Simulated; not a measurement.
The structure in question:

```
Ir
1.0
     3.87065    0.00000    0.00000
     0.00000    3.87065    0.00000
     0.00000    0.00000    3.87065
Ir
4
Direct
  0.00000 0.00000 0.00000
  0.00000 0.50000 0.50000
  0.50000 0.00000 0.50000
  0.50000 0.50000 0.00000
```

> Interpret the file: composition, symmetry and coordination.

The element is iridium. Its lattice is face-centred cubic, its space group Fm-3m (No. 225). It belongs to the family called face-centred cubic (Cu type). The cell holds four atoms. Each Ir has twelve Ir in a cuboctahedral arrangement at 2.74 Å. The bonds build a three-dimensional framework.

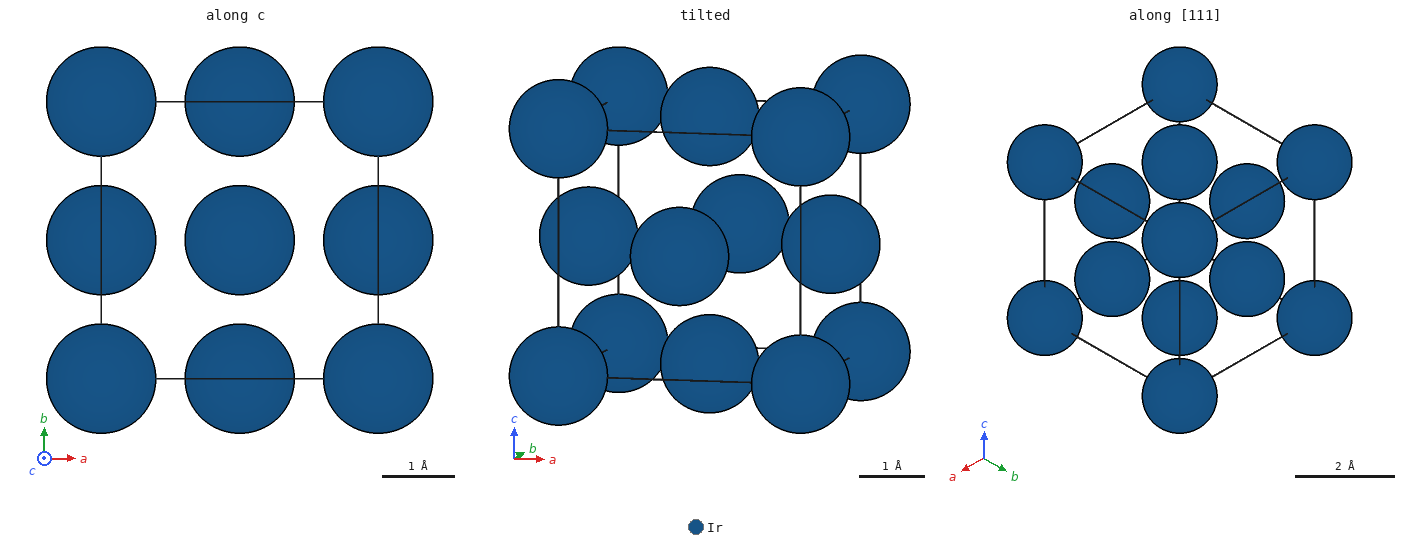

We look at a spheres-only model of the crystal along the c axis, slightly off an axis and along [111]. The frame is the conventional unit cell; atoms at its boundary are shown with their periodic copies.

The initial geometry was a structure based on an entry of the Materials Project. Earlier steps of the study may have refined or changed the cell and positions. It was the input of a calculation with the program.

Cost: the PBE single point behind this took 1.1 s (wall time) on 4 threads of Arm Neoverse V1, with a peak memory of 0.27 GiB. Launch command: `dft run input.yaml --threads 4 --pin off --max-ram 8192MiB --backend cpu --events-out ev --progress --plain --runs-dir out`. The host was shared, and the program was a development build.
